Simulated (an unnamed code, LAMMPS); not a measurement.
# A ladder of settings on liquid Al2O3 at 2400 K (105 atoms)

One fixed geometry of liquid Al2O3 at 2400 K (105 atoms) is solved on a ladder of settings. A setting counts as converged where the r.m.s. difference of forces stays under 1 % of the r.m.s. force.

Method: Kohn-Sham DFT, PBE, PAW (set soft_2), plane waves, in the unnamed code.

## Step 1: The structure

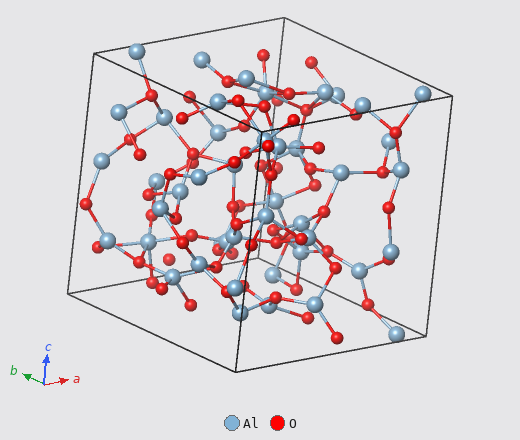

Start, viewed slightly off an axis; aluminium light blue, oxygen red. Bonds to atoms that aren't drawn are left out. Some periodic images of atoms are drawn too.

The cell holds 105 atoms: 42 Al and 63 O. Cell: a = 10.676 Å, b = 10.676 Å, c = 10.676 Å, α = 90.0°, β = 90.0°, γ = 90.0°. 105 atoms (42 Al, 63 O) placed at random at 2.92 g/cm³, melted at 4500 K for 20 ps at fixed volume with the Morse and Coulomb pair potential with partial charges (Pedone, Malavasi, Menziani, Cormack and Segre, J. Phys. Chem. B 110, 11780 (2006)). Snapshot at the end of a hold of 20 ps at 2400 K and fixed volume.

Before any run, some limits are plain. The network of bonds at the start is that of the classical potential that made the cell, and needn't be the one that DFT or experiment would give. Sampling is at Γ alone, for a cell whose shortest periodic width is 11 Å.

## Step 2: Making the structure

A classical potential makes the cell.

This step: classical MD, Morse and Coulomb pair potential with partial charges (Pedone, Malavasi, Menziani, Cormack and Segre, J. Phys. Chem. B 110, 11780 (2006)) (LAMMPS 22 Jul 2025 - Update 4).

The input, in.lmp:

```
# melt-quench of Al42O63
units metal
atom_style charge
boundary p p p
region box block 0 10.6756 0 10.6756 0 10.6756
create_box 2 box
mass 1 26.9815   # Al
mass 2 15.9990   # O
create_atoms 1 random 42 642318 NULL overlap 1.5 maxtry 2000
create_atoms 2 random 63 642325 NULL overlap 1.5 maxtry 2000
pair_style hybrid/overlay pedone 5.5 coul/long 8.0
pair_coeff * * coul/long
pair_coeff 1 2 pedone 0.361581 1.900442 2.164818 0.9   # Al-O
pair_coeff 2 2 pedone 0.042395 1.379316 3.618701 22   # O-O
set type 1 charge 1.8
set type 2 charge -1.2
kspace_style pppm 1.0e-4
neigh_modify delay 0 every 1 check yes
thermo_style custom step time temp pe press density
thermo_modify norm yes
timestep 0.002
thermo 100
min_style cg
minimize 1e-4 1e-4 200 2000
reset_timestep 0
velocity all create 4500 642319 mom yes dist gaussian
fix lim all nve/limit 0.05
fix lan all langevin 4500 4500 0.2 642320 zero yes
thermo 500
run 1000 post no
unfix lim
unfix lan
thermo 1666
fix md all nvt temp 4500 4500 0.2
run 10000 post no
unfix md
thermo 1666
fix md all nvt temp 4500 2400 0.2
run 5000 post no
unfix md
compute msd all msd com yes
thermo 2500
fix md all nvt temp 2400 2400 0.2
run 10000 post no
print "== T2400: mean square displacement over the hold $(c_msd[4]:%.2f) A^2"
unfix md
uncompute msd
write_dump all custom T2400.dump id type xs ys zs modify sort id
```

Run with:

```
lmp -in in.lmp -log none -nocite
```

Numbers of over 12 decimals in the logs are rounded to 6 here.

The program printed:

```text
LAMMPS (22 Jul 2025 - Update 4)
Created orthogonal box = (0 0 0) to (10.6756 10.6756 10.6756)
Created 42 atoms
Created 63 atoms
PPPM initialization ...
  G vector (1/distance) = 0.38433252
  grid = 12 12 12
  estimated relative force accuracy = 4.974365e-05
   Step          Time           Temp          PotEng         Press         Density
         0   0              0             -2.957401       632125.74      2.9222765
        75   0.15           0             -13.439458     -85183.748      2.9222765
Minimization stats:
  Stopping criterion = energy tolerance
  Energy initial, next-to-last, final =
      -2.9574010468615  -13.4384189956391  -13.4394578481977
  Force two-norm initial, final = 289.14014 1.8209282
  Iterations, force evaluations = 75 94
   Step          Time           Temp          PotEng         Press         Density
         0   0              4500          -13.439458     -32076.633      2.9222765
       500   1              2051.0764     -13.173411     -56513.514      2.9222765
      1000   2              2109.0233     -13.170793     -44723.296      2.9222765
   Step          Time           Temp          PotEng         Press         Density
      1000   2              2109.0233     -13.170793     -44723.296      2.9222765
      1666   3.332          4790.1588     -12.715454      8698.7454      2.9222765
      3332   6.664          4384.4965     -12.901641     -1113.168       2.9222765
      4998   9.996          4001.5393     -12.725674      24679.357      2.9222765
      6664   13.328         3781.692      -12.826473     -20930.17       2.9222765
      8330   16.66          4839.4259     -12.780157      34146.9        2.9222765
      9996   19.992         4120.4495     -12.840742     -12122.798      2.9222765
[... 1 line left out ...]
   Step          Time           Temp          PotEng         Press         Density
[... 5 lines left out ...]
   Step          Time           Temp          PotEng         Press         Density
[... 2 lines left out ...]
     20000   40             2145.3695     -13.142875     -80370.123      2.9222765
     22500   45             2391.4713     -13.162188     -34325.086      2.9222765
     25000   50             2328.99       -13.166733     -30006.293      2.9222765
     26000   52             2250.2814     -13.133501     -53318.781      2.9222765
== T2400: mean square displacement over the hold 27.44 A^2
```

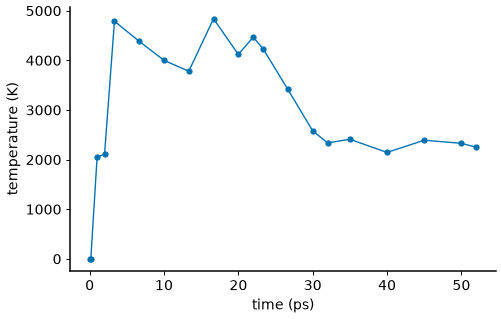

Temperature, plotted against time.

## Step 3: Plane-wave single point

The first run fixes the reference, at a cutoff of 420 eV.

The input, input.yaml:

```yaml
crystal:
  lattice:
    - [10.6756, 0.0, 0.0]
    - [0.0, 10.6756, 0.0]
    - [0.0, 0.0, 10.6756]
  atoms:
    - { symbol: Al, position: [0.60576, 0.88668, 0.61649] }
    - { symbol: Al, position: [0.84633, 0.25531, 0.21184] }
    - { symbol: Al, position: [0.17458, 0.59835, 0.1749] }
    - { symbol: Al, position: [0.10382, 0.3831, 0.30899] }
    - { symbol: Al, position: [0.28757, 0.87726, 0.21335] }
    - { symbol: Al, position: [0.66831, 0.86355, 0.15048] }
    - { symbol: Al, position: [0.98207, 0.63684, 0.79708] }
    - { symbol: Al, position: [0.80848, 0.55943, 0.19835] }
    - { symbol: Al, position: [0.789, 0.02789, 0.37325] }
    - { symbol: Al, position: [0.05762, 0.1149, 0.3043] }
    - { symbol: Al, position: [0.19796, 0.47552, 0.94042] }
    - { symbol: Al, position: [0.24144, 0.26542, 0.12444] }
    - { symbol: Al, position: [0.41481, 0.33752, 0.76715] }
    - { symbol: Al, position: [0.05192, 0.87636, 0.78776] }
    - { symbol: Al, position: [0.49005, 0.36989, 0.08433] }
    - { symbol: Al, position: [0.48011, 0.0996, 0.17728] }
    - { symbol: Al, position: [0.35308, 0.4665, 0.35952] }
    - { symbol: Al, position: [0.0101, 0.53768, 0.50399] }
    - { symbol: Al, position: [0.45055, 0.61061, 0.59778] }
    - { symbol: Al, position: [0.66788, 0.42507, 0.3803] }
    - { symbol: Al, position: [0.53098, 0.23405, 0.40389] }
    - { symbol: Al, position: [0.1996, 0.96827, 0.98798] }
    - { symbol: Al, position: [0.49033, 0.64759, 0.25955] }
    - { symbol: Al, position: [0.79237, 0.63031, 0.60691] }
    - { symbol: Al, position: [0.05213, 0.86019, 0.25855] }
    - { symbol: Al, position: [0.21699, 0.20551, 0.86403] }
    - { symbol: Al, position: [0.27236, 0.21251, 0.53939] }
    - { symbol: Al, position: [0.64374, 0.68118, 0.84484] }
    - { symbol: Al, position: [0.43705, 0.58264, 0.96676] }
    - { symbol: Al, position: [0.31453, 0.89322, 0.72165] }
    - { symbol: Al, position: [0.3874, 0.9739, 0.41789] }
    - { symbol: Al, position: [0.00177, 0.32967, 0.70367] }
    - { symbol: Al, position: [0.47452, 0.88536, 0.9393] }
    - { symbol: Al, position: [0.0739, 0.96664, 0.55205] }
    - { symbol: Al, position: [0.81394, 0.7405, 0.34895] }
    - { symbol: Al, position: [0.90127, 0.06351, 0.002] }
    - { symbol: Al, position: [0.84981, 0.74673, 0.03377] }
    - { symbol: Al, position: [0.7428, 0.23026, 0.92406] }
    - { symbol: Al, position: [0.84802, 0.08407, 0.68742] }
    - { symbol: Al, position: [0.73157, 0.29904, 0.62322] }
    - { symbol: Al, position: [0.76558, 0.47483, 0.89596] }
    - { symbol: Al, position: [0.28478, 0.72597, 0.47211] }
    - { symbol: O, position: [0.56924, 0.26955, 0.76034] }
    - { symbol: O, position: [0.769, 0.04768, 0.55402] }
    - { symbol: O, position: [0.07978, 0.54427, 0.86692] }
    - { symbol: O, position: [0.67357, 0.58634, 0.29896] }
    - { symbol: O, position: [0.29265, 0.22898, 0.70368] }
    - { symbol: O, position: [0.81407, 0.95323, 0.06143] }
    - { symbol: O, position: [0.26674, 0.36614, 0.45631] }
    - { symbol: O, position: [0.87088, 0.21234, 0.08197] }
    - { symbol: O, position: [0.26513, 0.4545, 0.24924] }
    - { symbol: O, position: [0.05565, 0.01306, 0.92854] }
    - { symbol: O, position: [0.39687, 0.1291, 0.45301] }
    - { symbol: O, position: [0.05003, 0.72878, 0.65993] }
    - { symbol: O, position: [0.52183, 0.99772, 0.06562] }
    - { symbol: O, position: [0.37069, 0.72467, 0.27752] }
    - { symbol: O, position: [0.81379, 0.10202, 0.842] }
    - { symbol: O, position: [0.47336, 0.51117, 0.12043] }
    - { symbol: O, position: [0.63787, 0.29791, 0.03352] }
    - { symbol: O, position: [0.61162, 0.14455, 0.29514] }
    - { symbol: O, position: [0.78493, 0.38478, 0.26003] }
    - { symbol: O, position: [0.00449, 0.49703, 0.66088] }
    - { symbol: O, position: [0.47241, 0.7228, 0.9021] }
    - { symbol: O, position: [0.22117, 0.97467, 0.61802] }
    - { symbol: O, position: [0.13698, 0.24204, 0.23617] }
    - { symbol: O, position: [0.8966, 0.61342, 0.44387] }
    - { symbol: O, position: [0.97881, 0.96503, 0.6713] }
    - { symbol: O, position: [0.87742, 0.12919, 0.2984] }
    - { symbol: O, position: [0.69246, 0.77068, 0.96328] }
    - { symbol: O, position: [0.43317, 0.57486, 0.43605] }
    - { symbol: O, position: [0.88976, 0.71532, 0.1982] }
    - { symbol: O, position: [0.16431, 0.60738, 0.41712] }
    - { symbol: O, position: [0.13357, 0.12962, 0.46717] }
    - { symbol: O, position: [0.00591, 0.38541, 0.41193] }
    - { symbol: O, position: [0.20744, 0.86598, 0.83775] }
    - { symbol: O, position: [0.32987, 0.87475, 0.03858] }
    - { symbol: O, position: [0.3537, 0.74938, 0.61116] }
    - { symbol: O, position: [0.11443, 0.97653, 0.18422] }
    [... 21 atom lines left out ...]
    - { symbol: O, position: [0.89834, 0.23982, 0.61943] }
    - { symbol: O, position: [0.60129, 0.73843, 0.69417] }
    - { symbol: O, position: [0.05534, 0.527, 0.16661] }
    - { symbol: O, position: [0.74037, 0.4848, 0.57822] }
    - { symbol: O, position: [0.51037, 0.91196, 0.49784] }
    - { symbol: O, position: [0.99815, 0.94907, 0.39056] }
kpoints:
  mp_grid: { grid: [1, 1, 1] }
hamiltonian:
  xc: pbe
scf:
  occupations: { method: fermi_dirac, width: 0.207 }
output:
  forces: true
  stress: true
  populations: true
  dos:
    method: { smearing: { sigma: 0.15 } }
    de: 0.1
    projected: { site_lists: { Al: [Al], O: [O] } }
  eigenvalues: true
  write_density: true
  write_potential: true
  volumetric_format: npy
  elf: true
```

Run with:

```
dft run input.yaml --threads 4 --pin off --max-ram 8192MiB --backend cpu --events-out ev --progress --plain --runs-dir out
```

The program printed:

```text
band count auto-derived: 372 (N_el = 504.0; filled up to band 252; 357 by the electrons, moments and atoms)
Engine: dft, aarch64-unknown-linux-gnu
Pseudopotentials: kind: paw
Pseudopotential: Al, paw, valence charge 3, recommended cutoff 420 eV (normal), Al.paw
Pseudopotential: O, paw, valence charge 6, recommended cutoff 420 eV (normal), O.paw
[... 5 lines on functional and potentials left out ...]
Crystal: 105 atoms, lattice volume = 1216.681 Å³
Basis set: ecut = 420 eV, 23847 PW (Γ), exchange–correlation on 144×144×144 points (8 copies of the dense FFT grid, shifted against one another)
Bands: 372, of which v1, the nominal top of the filled ones, is band 252 counted from 1 (251 counted from 0)
Symmetry: 1 space group operations
Space group: P1 (ITA 1), of the structure as read, at distance tolerance 1.1e-4 Å
k-points: 1
[... 5 lines on functional and potentials left out ...]
Initial density: superposition of atomic densities (neutral atoms: chi_scale 0, normalization atom), corrected by the library's trained network
Initial wavefunctions: pseudopotential atomic-orbital guess
Functional: x = pbe(κ = 0.804, μ = 0.219515), c = pbe(β = 0.066725)
SCF iter   1: F=—  HF=-58415.277073 eV  |F-HF|=—  |Δ(HF+E_count)|=         —  Δρ=3.46e-3  dr2=1.69e-1  ethr=1.77e-3  ⟨swp⟩=5.0  Hψ=1584  notcnv=0  defer=51
preconditioner: auto → Resta (q_TF=auto, 2.356 Å⁻¹)  ε∞=3.5  [insulator: Δε(μ)=1.522 eV  Ē_g=15.019 eV  σ=0.207 eV  W_gap=0.95  n_scr=256 (ndim 8)  ℏωp=23.9 eV  f_vac=0.035  D(μ)=0.62/eV (n_scr^D=0)  ε∞_Penn≈3.5]
SCF iter   2: F=—  HF=-58415.260472 eV  |F-HF|=—  |Δ(HF+E_count)|=   1.66e-2  Δρ=1.89e-3  dr2=3.86e-2  ethr=3.36e-5  ⟨swp⟩=2.0  Hψ=547  notcnv=0  defer=51
SCF iter   3: F=—  HF=-58415.263037 eV  |F-HF|=—  |Δ(HF+E_count)|=   2.57e-3  Δρ=8.37e-4  dr2=1.19e-2  ethr=7.67e-6  ⟨swp⟩=3.0  Hψ=497  notcnv=0  defer=51
SCF iter   4: F=—  HF=-58415.263380 eV  |F-HF|=—  |Δ(HF+E_count)|=   3.43e-4  Δρ=3.48e-4  dr2=1.53e-3  ethr=2.36e-6  ⟨swp⟩=2.0  Hψ=500  notcnv=0  defer=51
SCF iter   5: F=—  HF=-58415.263398 eV  |F-HF|=—  |Δ(HF+E_count)|=   1.74e-5  Δρ=1.97e-4  dr2=4.71e-4  ethr=3.04e-7  ⟨swp⟩=2.0  Hψ=500  notcnv=0  defer=51
SCF iter   6: F=—  HF=-58415.263457 eV  |F-HF|=—  |Δ(HF+E_count)|=   5.93e-5  Δρ=8.82e-5  dr2=9.61e-5  ethr=9.34e-8  ⟨swp⟩=2.0  Hψ=496  notcnv=0  defer=51
SCF iter   7: F=—  HF=-58415.264819 eV  |F-HF|=—  |Δ(HF+E_count)|=   1.36e-3  Δρ=3.04e-5  dr2=1.27e-5  ethr=1.91e-8  ⟨swp⟩=2.0  Hψ=624  notcnv=0  defer=51
SCF iter   8: F=—  HF=-58415.264826 eV  |F-HF|=—  |Δ(HF+E_count)|=   7.01e-6  Δρ=1.50e-5  dr2=3.03e-6  ethr=2.52e-9  ⟨swp⟩=2.0  Hψ=502  notcnv=0  defer=51
SCF iter   9: F=—  HF=-58415.264828 eV  |F-HF|=—  |Δ(HF+E_count)|=   1.94e-6  Δρ=6.01e-6  dr2=5.11e-7  ethr=6.01e-10  ⟨swp⟩=2.0  Hψ=511  notcnv=0  defer=51
SCF iter  10: F=-58415.264829 eV  HF=-58415.264829 eV  |F-HF|=5.46e-8  |Δ(HF+E_count)|=   4.75e-7  Δρ=2.33e-6  dr2=7.41e-8  ethr=1.98e-11  ⟨swp⟩=18.0  Hψ=3025  notcnv=0
SCF 1 converged in 10 iterations: F = -58415.264829 eV  dr2 = 7.41e-8
  greatest PAW one-centre occupation: 0.872 electrons in one spin orbital (limit 2), on the O atom at site 96 (counted from 0), in its partial waves of l = 0
SCF converged after 10 iterations
Free energy (F): -58415.264829 eV
Harris-Foulkes:  -58415.264829 eV  (|F-HF|=5.46e-8)
Internal energy: -58415.108311 eV  (E = F + TS)
E sigma→0 (E₀):  -58415.186570 eV
Entropy (-TS):   -0.156518 eV (-1.491 meV/atom)
Fermi energy:    6.380110 eV
--- Per-component energies (eV) ---
  E_band       = -984.422495
  E_kinetic    = 12262.124724
  E_local      = -28220.267662  (includes V_loc(G=0)·N_el)
  E_nonlocal   = 3443.986500
  E_hartree    = 10601.562891
  E_xc         = -6375.981525
  E_vxc        = -7223.410638  (∫ρ·V_xc dr)
  E_paw        = -29630.433705  (= ΣΔE_a)
  E_vpaw       = -2450.143566  (= ΣTr[D̂ρ^β])
  E_aug_tail   = 0.158104  (compensation charges beyond the density's cutoff)
  E_ewald      = -20496.257639
  E_smearing   = -0.156518  (= −TS)
  E_closure    = 0.000000  (closes the sum)
  Σ components = -58415.264829   (vs F -58415.264829, Δ=0.00e0)
--- Forces (eV/Å), atoms counted from 1 ---
  atom   1  Al     0.18758678    -0.38961912     0.41540875
  atom   2  Al    -2.56283480     1.94985928     7.13138162
  atom   3  Al     8.61511246     4.31544979     1.80916592
  atom   4  Al     6.87708360     4.20272833    -4.23844275
  atom   5  Al     1.32553108    -3.55328597    -0.26067775
  atom   6  Al     4.89201170     7.60733308    -3.28419643
  atom   7  Al     0.45190439     1.47152097    -3.60772374
  atom   8  Al     1.62947019    -2.64794052    -1.29880072
  atom   9  Al    -2.37576275    -0.24089338     4.47787860
  atom  10  Al     0.65693206    -2.38501160     3.37710716
  atom  11  Al     0.80237264     3.51443512     0.76675327
  atom  12  Al     1.65296557     0.57336773    -2.42812805
  atom  13  Al     2.32010906     1.72819010    -2.07433821
  atom  14  Al    -1.33364589    -2.13156120     1.02279570
[...]
atom 104  O     -0.06001578    -0.10755006    -1.17273147
  atom 105  O     -0.19869835    -0.88349344     0.47978948
  max |Σ_I F_I| component: 2.12e-4 eV/Å
--- Stress (GPa, compression-positive) ---
        5.132040      -1.174154       2.384193
       -1.174152       8.315401      -0.321486
        2.384182      -0.321497       3.724767
  P = ⅓ Tr σ = 5.7241 GPa (57.241 kbar)
--- Band table (eV) ---
  k-point 0: bands = ["-15.4207", "-15.1053", "-14.7753", "-14.6822", [... 356 levels ...], "15.7195", "15.7782", "15.7917", "15.8348", "15.8876", "15.9077", "15.9567", "15.9741", "16.0492", "16.1594", "16.1844", "16.2460"]
--- Löwdin populations: 105 sites ---
  site symbol       q [e]
     0     Al      1.6905
     1     Al      1.5134
     2     Al      1.6346
[...]
104      O      6.7842
  spilling = 0.008786 (of n_electrons = 504.000000)
```

The job ended after 19 s (4 threads of Arm Neoverse V2, shared host; peak memory 1.5 GiB).

Reading the cycles: dr2 is the Hartree energy of the density residual (eV), the measure of convergence; HF is the Harris–Foulkes estimate of the energy, which meets the free energy F at convergence.

The run gave:

| Quantity | Value |
| --- | --- |
| free energy | -58415.2648 eV |
| free energy per atom | -556.3359 eV/atom |
| SCF cycles | 10 |
| pressure | 5.724 GPa |
| r.m.s. force component | 2.735 eV/Å |
| longest force | 12.76 eV/Å |
| Fermi energy | 6.38 eV |
| gap (highest filled to lowest empty level) | 1.466 eV |
| levels partly filled by over 2 per cent | 2 |
| spilling of the projection | 0.008786 |

The r.m.s. force component of 2.7 eV/Å and the pressure of 5.7 GPa set the scale for the differences below.

(Continued in part 2 of 4.)

[Logs are printed without paths, hosts, clocks, repeated set-up lines and the standing remarks that a program may print on its own settings, such as how far it seeks lower states.]

[Hosts, paths, dates, database ids (printed as entryN), source tags and the programs' standing remarks are cut or masked in the printed files.]
